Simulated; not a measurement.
## Zr15ReO32 (charge +1): single-point calculation (part 1 of 3)

- system: Zr15ReO32 (defect cell, 48 atoms in the cell, total charge +1)
- method: DFT PBE, scalar-relativistic, plane waves, PAW, spin-polarised

The structure derives from an entry of the Crystallography Open Database.

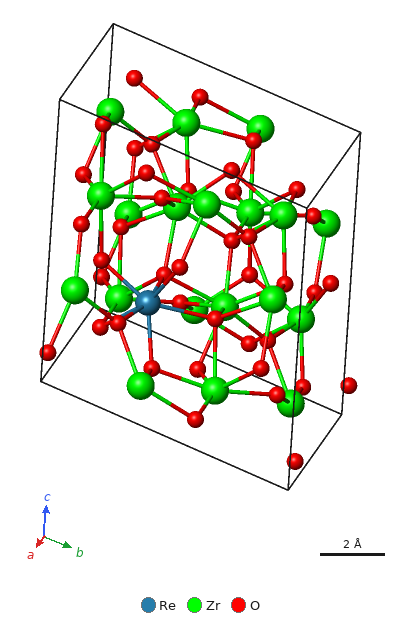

*The structure (ball-and-stick view of the cell of the calculation, seen slightly off an axis). An atom can appear more than once, as a periodic image.*

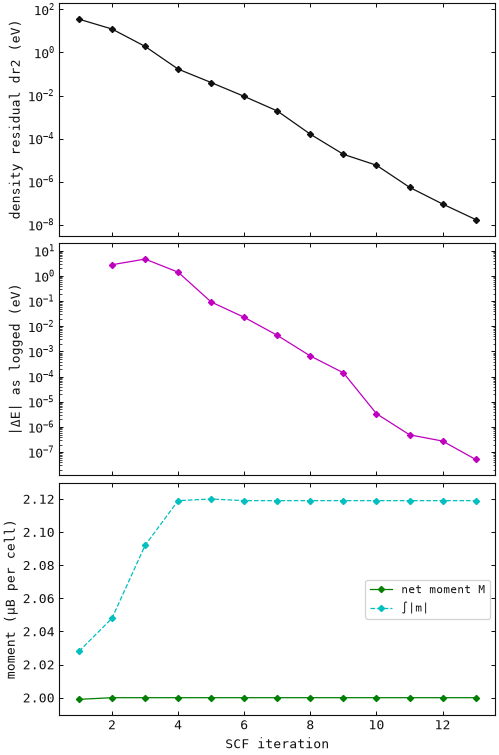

*Convergence of the self-consistent field: density residual dr2, size of the energy change and magnetic moment against the SCF iteration.*

The residual falls at every step. The net moment stays at 2.0 μB per cell.

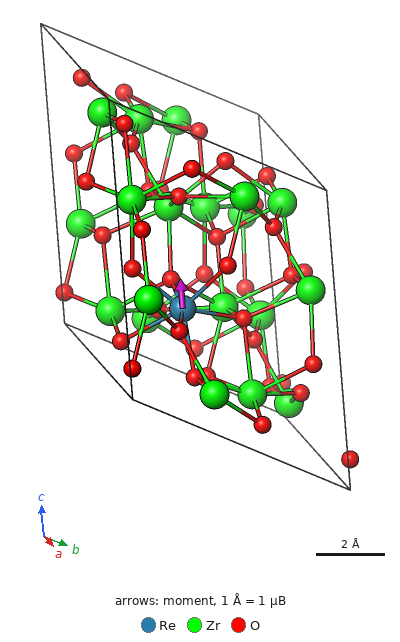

*Magnetic moments of the sites as pink arrows (ball-and-stick view of the cell of the calculation, seen slightly off an axis); small moments hardly show. The run is collinear, so the axis drawn is arbitrary.*

Site moments: Re1 (0.92 μB); O28 (0.06 μB). They are counted near the atoms and needn't add up to the moment of the cell. Atoms are counted from 1 in the order of the input.

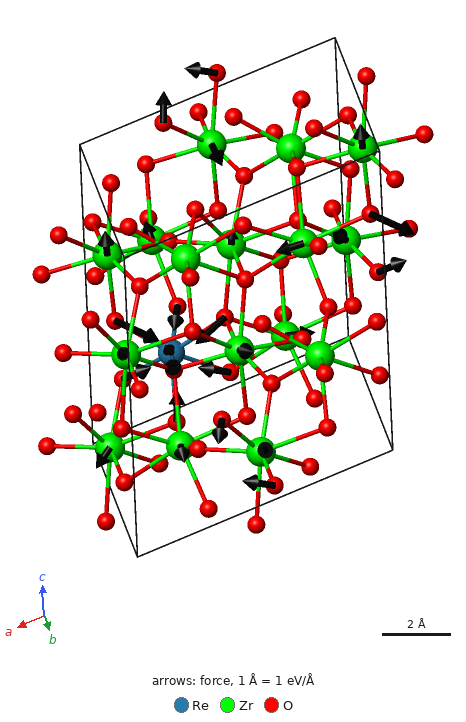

*Forces on the atoms as black arrows (ball-and-stick view of the cell of the calculation, seen at an oblique angle; bonded neighbours outside the cell are drawn too); the smallest are left out.*

The largest act on O28 (1.57 eV/Å); O37 (1.24 eV/Å); O17 (1.10 eV/Å); O45 (1.08 eV/Å), among others. Atoms are counted from 1 in the order of the input and aren't labelled in the picture. The geometry is not a stationary point of this energy.

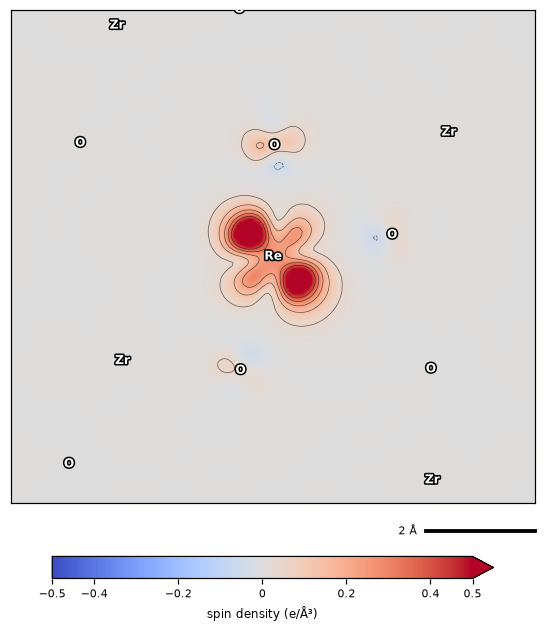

*Spin density (up minus down) on the (101̄) plane of the calculation cell.*

Atoms in the plane: Re, Zr and O. The spin density sits on Re: +0.9 μB in one cell of 48 atoms: a single local moment. The cell of the calculation (48 atoms) carries 2.0 μB net. In a PAW calculation such maps are meaningful between the atoms, not at the nuclei.

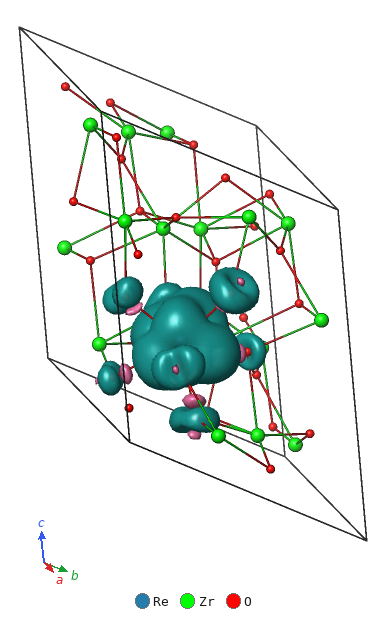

*Isosurfaces of the spin density (up minus down) at +0.02 (teal) and −0.02 e/Å³ (pink), seen slightly off an axis. Sticks mark near contacts. The outline is the calculation cell.*

The spin density sits on Re: +0.9 μB in one cell of 48 atoms: a single local moment. The cell of the calculation (48 atoms) carries 2.0 μB net.

The input and output of the run follow.

### The input
```yaml
crystal:
  lattice:
    - [-5.26, 5.068, 5.077]
    - [5.26, -5.068, 5.077]
    - [5.26, 5.068, -5.077]
  atoms:
    - { symbol: Re, position: [0.7360286869, 0.3500118165, 0.3424401059], spin: 0.46 }
    - { symbol: Zr, position: [0.2429786634, 0.8609658962, 0.3492386437] }
    - { symbol: Zr, position: [0.242705239, 0.3591142949, 0.8521217198] }
    - { symbol: Zr, position: [0.7423867934, 0.8605524682, 0.8514225615] }
    - { symbol: Zr, position: [0.262857379, 0.1446080965, 0.1517005614] }
    - { symbol: Zr, position: [0.7601529403, 0.640815672, 0.150265025] }
    - { symbol: Zr, position: [0.7603674111, 0.1416475521, 0.6487157918] }
    - { symbol: Zr, position: [0.2523895074, 0.6357808234, 0.643268892] }
    - { symbol: Zr, position: [0.0090056633, 0.1117315003, 0.3687158136] }
    - { symbol: Zr, position: [0.5134877094, 0.6104902788, 0.3692768424] }
    - { symbol: Zr, position: [0.5090906062, 0.1086120444, 0.8660168978] }
    - { symbol: Zr, position: [0.0045523036, 0.6066929553, 0.8621798534] }
    - { symbol: Zr, position: [0.9943238329, 0.3925095068, 0.1343091225] }
    - { symbol: Zr, position: [0.4906208964, 0.8903939201, 0.1280165948] }
    - { symbol: Zr, position: [0.4940806372, 0.3924995524, 0.6335577851] }
    - { symbol: Zr, position: [0.9922721614, 0.8887461258, 0.6314742535] }
    - { symbol: O, position: [0.9158811909, 0.2718609627, 0.2888811199], spin: 0.2 }
    - { symbol: O, position: [0.419713892, 0.7701022994, 0.2853443854] }
    - { symbol: O, position: [0.412881485, 0.2624235757, 0.7846275242] }
    - { symbol: O, position: [0.9088139384, 0.7619533209, 0.7824795656] }
    - { symbol: O, position: [0.2346155994, 0.3814267991, 0.2202780464] }
    - { symbol: O, position: [0.7299889925, 0.8801948077, 0.219314727] }
    - { symbol: O, position: [0.7298388467, 0.3758029996, 0.7224833382] }
    - { symbol: O, position: [0.2316137906, 0.8798453498, 0.7191990527] }
    - { symbol: O, position: [0.9799209345, 0.0163744912, 0.1029314644] }
    - { symbol: O, position: [0.4812331942, 0.5141027589, 0.1019321068] }
    - { symbol: O, position: [0.4816371273, 0.0142238341, 0.5995997737] }
    - { symbol: O, position: [0.9715814378, 0.5106952653, 0.5941651607], spin: 0.2 }
    - { symbol: O, position: [0.6736235884, 0.14472734, 0.397629368], spin: 0.2 }
    - { symbol: O, position: [0.1676369471, 0.6335548066, 0.3988336018] }
    - { symbol: O, position: [0.1588478059, 0.1274058094, 0.8984375359] }
    - { symbol: O, position: [0.6620261259, 0.6299803276, 0.9004659852] }
    - { symbol: O, position: [0.7326557278, 0.3818029229, 0.1216105558], spin: 0.2 }
    - { symbol: O, position: [0.2298910688, 0.8835450886, 0.1135277528] }
    - { symbol: O, position: [0.2322900105, 0.3831824927, 0.6172557635] }
    - { symbol: O, position: [0.7308567137, 0.8822531474, 0.6132063546] }
    - { symbol: O, position: [0.5272005249, 0.3666820738, 0.3924055928], spin: 0.2 }
    - { symbol: O, position: [0.018854367, 0.8658636716, 0.3849890025] }
    - { symbol: O, position: [0.01878337, 0.3638120799, 0.8847172072] }
    - { symbol: O, position: [0.5169256685, 0.8641637751, 0.8842726767] }
    - { symbol: O, position: [0.2684856435, 0.1350027597, 0.403131232] }
    - { symbol: O, position: [0.770679755, 0.6252944391, 0.4016088554] }
    - { symbol: O, position: [0.7687394752, 0.1335004791, 0.9018974758] }
    - { symbol: O, position: [0.264628563, 0.6324976058, 0.8999204373] }
    - { symbol: O, position: [0.4784798797, 0.1199037407, 0.0981478197] }
    - { symbol: O, position: [0.9789560272, 0.6136908526, 0.0961308339] }
    - { symbol: O, position: [0.979943419, 0.1143315523, 0.5964205964] }
    - { symbol: O, position: [0.4800443637, 0.6147514687, 0.5962021776] }
magnetization:
  spin_polarized: true
total_charge: 1
basis:
  ecutwfc: 420
  fft_grid_basis: typed
kpoints:
  mp_grid: { grid: [2, 2, 2] }
hamiltonian:
  xc: pbe
  pseudopotentials: { kind: paw }
scf:
  occupations: { method: gaussian, width: 0.05 }
output:
  forces: true
  stress: false
  eigenvalues: true
  bader: true
  write_density: true
  volumetric_format: npy
  populations: true
```

Launched with:
```bash
dft run input.yaml --threads 4 --pin off --max-ram 10240MiB --backend cpu --events-out ev --progress --plain --runs-dir out
```

### What the program printed
```
Engine: dft, aarch64-unknown-linux-gnu
Pseudopotentials: kind: paw
Pseudopotential: Re, paw, valence charge 15, recommended cutoff 420 eV (normal), Re.paw
Pseudopotential: Zr, paw, valence charge 12, recommended cutoff 420 eV (normal), Zr.paw
Pseudopotential: O, paw, valence charge 6, recommended cutoff 420 eV (normal), O.paw
Functional definition: PBE
  parameter kappa = 0.804
  parameter beta = 0.06672455060314922
  exchange = pbe_x(kappa = kappa, mu = beta*pi^2/3)
  correlation = pbe_c(beta = beta)
Crystal: 48 atoms, lattice volume = 541.364 Å³
Basis set: ecut = 420 eV, 10541 PW (Γ), exchange–correlation on 120×120×120 points (8 copies of the dense FFT grid, shifted against one another)
Bands: 242, of which v1, the nominal top of the filled ones, is band 193 counted from 1 (192 counted from 0)
Symmetry: 1 space group operations
Space group: P1 (ITA 1), of the structure as read, at distance tolerance 8.2e-5 Å
Magnetic group: BNS 1.1 (UNI 1), of the structure as read, at distance tolerance 8.2e-5 Å
k-points: 8
Non-local potential: Re, projectors of the file, l = 0: 3, l = 1: 2, l = 2: 2, l = 3: 1
Non-local potential: Zr, projectors of the file, l = 0: 3, l = 1: 2, l = 2: 2, l = 3: 2
Non-local potential: O, projectors of the file, l = 0: 2, l = 1: 2, l = 2: 1
PAW form: soft (Blöchl's): semilocal exchange-correlation on the pseudo side does not see the compensation charge
PAW one-centre angular grid: Re, 590 points (default); XC on 64 Gauss nodes
PAW one-centre angular grid: Zr, 590 points (default); XC on 64 Gauss nodes
PAW one-centre angular grid: O, 110 points (default); XC on 64 Gauss nodes
Initial density: superposition of atomic densities (chi_scale 0.1, normalization cell, long waves kept (reshape's long-wave potential 0.09 eV rms))
Starting moments: Σ|m| = 1.46 μB on 6 of 48 sites
Initial wavefunctions: pseudopotential atomic-orbital guess
Functional: x = pbe(κ = 0.804, μ = 0.2195149727645171), c = pbe(β = 0.06672455060314922)
SCF iter   1: F=—  HF=-91869.713393 eV  |F-HF|=—  |Δ(HF+E_count)|=         —  Δρ=3.56e-2 (↑3.56e-2 ↓3.38e-2)  dr2=3.53e1  dr2_m=4.61e-1  M=1.999 μB ∫|m|=2.028 μB  β_m=0.30  ethr=3.10e-3  ⟨swp⟩=4.8  Hψ=12610  notcnv=0  defer=137
Mixer restart at iter 1: flushing history
preconditioner: auto → Resta (q_TF=auto, 2.579 Å⁻¹)  ε∞=6.3  [insulator: Δε(μ)=0.199 eV  Ē_g=11.161 eV  σ=0.050 eV  W_gap=1.00  n_scr=148 (ndim 8)  ℏωp=25.6 eV  f_vac=0.000  D(μ)=0.06/eV (n_scr^D=0)  ε∞_Penn≈6.3]
spin=Collinear: Resta preconditioning applied to the charge; magnetization (m = ρ↑ − ρ↓) channel mixes plain (no charge-response kernel on spin).
SCF iter   2: F=—  HF=-91866.901850 eV  |F-HF|=—  |Δ(HF+E_count)|=    2.81e0  Δρ=2.32e-2 (↑2.32e-2 ↓2.27e-2)  dr2=1.23e1  dr2_m=3.25e-1  M=2.000 μB ∫|m|=2.048 μB  β_m=0.49  ethr=3.10e-3  ⟨swp⟩=3.0  Hψ=6453  notcnv=0  defer=675
SCF iter   3: F=—  HF=-91871.614127 eV  |F-HF|=—  |Δ(HF+E_count)|=    4.71e0  Δρ=1.01e-2 (↑9.76e-3 ↓1.01e-2)  dr2=1.92e0  dr2_m=5.30e-2  M=2.000 μB ∫|m|=2.092 μB  β_m=0.65  ethr=3.10e-3  ⟨swp⟩=2.5  Hψ=6101  notcnv=0  defer=683
SCF iter   4: F=—  HF=-91873.029669 eV  |F-HF|=—  |Δ(HF+E_count)|=    1.42e0  Δρ=3.74e-3 (↑3.74e-3 ↓3.63e-3)  dr2=1.69e-1  dr2_m=2.91e-4  M=2.000 μB ∫|m|=2.119 μB  β_m=0.68  ethr=4.97e-4  ⟨swp⟩=3.0  Hψ=6487  notcnv=0  defer=694
SCF iter   5: F=—  HF=-91873.122305 eV  |F-HF|=—  |Δ(HF+E_count)|=   9.26e-2  Δρ=1.27e-3 (↑1.27e-3 ↓1.26e-3)  dr2=4.01e-2  dr2_m=7.91e-5  M=2.000 μB ∫|m|=2.120 μB  β_m=0.75  ethr=4.38e-5  ⟨swp⟩=2.2  Hψ=6442  notcnv=0  defer=690
SCF iter   6: F=—  HF=-91873.145146 eV  |F-HF|=—  |Δ(HF+E_count)|=   2.28e-2  Δρ=6.17e-4 (↑6.17e-4 ↓6.04e-4)  dr2=9.12e-3  dr2_m=3.51e-5  M=2.000 μB ∫|m|=2.119 μB  β_m=0.78  ethr=1.04e-5  ⟨swp⟩=2.0  Hψ=5918  notcnv=0  defer=690
SCF iter   7: F=—  HF=-91873.149525 eV  |F-HF|=—  |Δ(HF+E_count)|=   4.38e-3  Δρ=3.15e-4 (↑3.15e-4 ↓3.14e-4)  dr2=1.92e-3  dr2_m=5.15e-6  M=2.000 μB ∫|m|=2.119 μB  β_m=0.73  ethr=2.36e-6  ⟨swp⟩=2.0  Hψ=5973  notcnv=0  defer=690
SCF iter   8: F=—  HF=-91873.150186 eV  |F-HF|=—  |Δ(HF+E_count)|=   6.61e-4  Δρ=8.45e-5 (↑8.42e-5 ↓8.45e-5)  dr2=1.60e-4  dr2_m=5.42e-7  M=2.000 μB ∫|m|=2.119 μB  β_m=0.81  ethr=4.98e-7  ⟨swp⟩=2.0  Hψ=5931  notcnv=0  defer=690
SCF iter   9: F=—  HF=-91873.150328 eV  |F-HF|=—  |Δ(HF+E_count)|=   1.42e-4  Δρ=3.07e-5 (↑3.07e-5 ↓3.00e-5)  dr2=1.86e-5  dr2_m=2.92e-8  M=2.000 μB ∫|m|=2.119 μB  β_m=0.84  ethr=4.15e-8  ⟨swp⟩=2.0  Hψ=6696  notcnv=0  defer=690
SCF iter  10: F=—  HF=-91873.150325 eV  |F-HF|=—  |Δ(HF+E_count)|=   3.37e-6  Δρ=1.87e-5 (↑1.87e-5 ↓1.84e-5)  dr2=5.79e-6  dr2_m=8.50e-9  M=2.000 μB ∫|m|=2.119 μB  β_m=0.76  ethr=4.82e-9  ⟨swp⟩=2.0  Hψ=6704  notcnv=0  defer=690
SCF iter  11: F=—  HF=-91873.150326 eV  |F-HF|=—  |Δ(HF+E_count)|=   4.88e-7  Δρ=5.84e-6 (↑5.82e-6 ↓5.84e-6)  dr2=5.47e-7  dr2_m=1.84e-9  M=2.000 μB ∫|m|=2.119 μB  β_m=0.77  ethr=1.50e-9  ⟨swp⟩=2.0  Hψ=5936  notcnv=0  defer=690
SCF iter  12: F=—  HF=-91873.150326 eV  |F-HF|=—  |Δ(HF+E_count)|=   2.75e-7  Δρ=2.22e-6 (↑2.09e-6 ↓2.22e-6)  dr2=9.14e-8  dr2_m=4.58e-10  M=2.000 μB ∫|m|=2.119 μB  β_m=0.79  ethr=1.42e-10  ⟨swp⟩=2.0  Hψ=6960  notcnv=0  defer=690
SCF iter  13: F=-91873.150326 eV  HF=-91873.150326 eV  |F-HF|=4.80e-9  |Δ(HF+E_count)|=   5.12e-8  Δρ=9.96e-7 (↑9.96e-7 ↓9.47e-7)  dr2=1.74e-8  dr2_m=4.64e-11  M=2.000 μB ∫|m|=2.119 μB  ethr=2.37e-11  ⟨swp⟩=10.1  Hψ=18180  notcnv=0
SCF 1 converged in 13 iterations: F = -91873.150326 eV  dr2 = 1.74e-8
  greatest PAW one-centre occupation: 1.000 electrons in one spin orbital (limit 2), on the Re atom at site 0 (counted from 0), in its partial waves of l = 0
SCF converged after 13 iterations
Magnetization: 2.0000 μB (194.0000 up, 192.0000 down)
Absolute magnetization: 2.1283 μB (∫|ρ↑−ρ↓|, with the PAW one-centre terms)
Spin contamination: 0.0084 ħ² per cell (⟨S²⟩ above its minimum at these occupations)
Per-site moments (μB) at R_I (Å): [(0.9181972883434804, 0.815410317856151), (0.00015753366562997262, 0.8418401477260203), (0.0002702690450288846, 0.8404619238512347), (0.0004097776057752838, 0.8421706288661063), (0.002352207316701831, 0.8440075708309988), (0.0020758776868563633, 0.8413863534870755), (0.003173332320590133, 0.8679257920050909), (0.004246908034943699, 0.8362803990571479), (0.003669257452948554, 0.8491408653573426), (0.0017508942091850703, 0.854894283326387), (0.0018973888870187315, 0.835833000210811), (0.0045106443002987506, 0.8373225044392726), (0.0029646829141357664, 0.8462532032309993), (0.00242963253782627, 0.8420743059468538), (0.002802835739485052, 0.8423192152164743), (0.001743496336348958, 0.8390098682159058), (0.039520355200922216, 0.8491408653573426), (0.0011403479906848947, 0.854894283326387), (0.001544040298826554, 0.835833000210811), (0.0028169153882486616, 0.8373225044392726), (0.0028109555524305045, 0.8462532032309993), (0.0029795797578207046, 0.8420743059468538), (0.0011648154499762063, 0.8423192152164743), (0.0016800124399819385, 0.8390098682159058), (0.0015436748921539018, 0.8421706288661063), (0.0002108823339351909, 0.8404619238512347), (0.0016207165247454178, 0.8418401477260203), (0.059545240797023224, 0.8396476128765947), (0.033014860176748276, 0.815410317856151), (0.0023986218327946684, 0.8362803990571479), (0.0015671340674895313, 0.8440075708309988), (0.00026712740350975467, 0.8413863534870755), (0.0360784559566812, 0.8492138311179064), (0.0014400035056918033, 0.8797491312238941), (0.004391623896967238, 0.8762719856735537), (-0.0004582699789869399, 0.8822277069269926), (0.03433038615523243, 0.8654539599134652), (0.0008996822118182265, 0.881536280801228), (0.0006731716016376598, 0.8759511423474541), (0.0013147944715915186, 0.8807787534842114), (0.0012830328892798842, 0.8810318851599988), (0.011624813794276578, 0.8875082988148352), (0.002454995906176309, 0.8817646863874972), (-0.0006805137994790104, 0.8794556060540648), (0.017922169169180966, 0.8882516311274807), (0.002665408877484509, 0.8810320104227136), (0.0008616464112527169, 0.8763572160283261), (0.0009008050226489277, 0.8796826352039061)]
Free energy (F): -91873.150326 eV
Harris-Foulkes:  -91873.150326 eV  (|F-HF|=4.80e-9)
Internal energy: -91873.150326 eV  (E = F + TS)
E sigma→0 (E₀):  -91873.150326 eV
Fermi energy:    12.900074 eV
--- Per-component energies (eV) ---
  E_band       = -1327.839914
  E_kinetic    = 11177.894816
  E_local      = -19524.105716  (includes V_loc(G=0)·N_el)
  E_nonlocal   = 2713.906184
  E_hartree    = 6490.127523
  E_xc         = -5215.075143
  E_vxc        = -6213.737138  (∫ρ·V_xc dr)
  E_paw        = -58006.483969  (= ΣΔE_a)
  E_vpaw       = -2462.132861  (= ΣTr[D̂ρ^β])
  E_aug_tail   = 0.079291  (compensation charges beyond the density's cutoff)
  E_ewald      = -29509.493312
  E_smearing   = -0.000000  (= −TS)
  E_closure    = 0.000000  (closes the sum)
  E_deformation_potential = 21.024453  (in the stress; not in F)
  Σ components = -91873.150326   (vs F -91873.150326, Δ=0.00e0)
```

The run behind this (48 atoms in its input) took 2.9 min of wall time on 4 threads of Arm Neoverse V2, with a peak memory of 3.6 GiB. The host was shared, so the time is rough. The program was a development build.
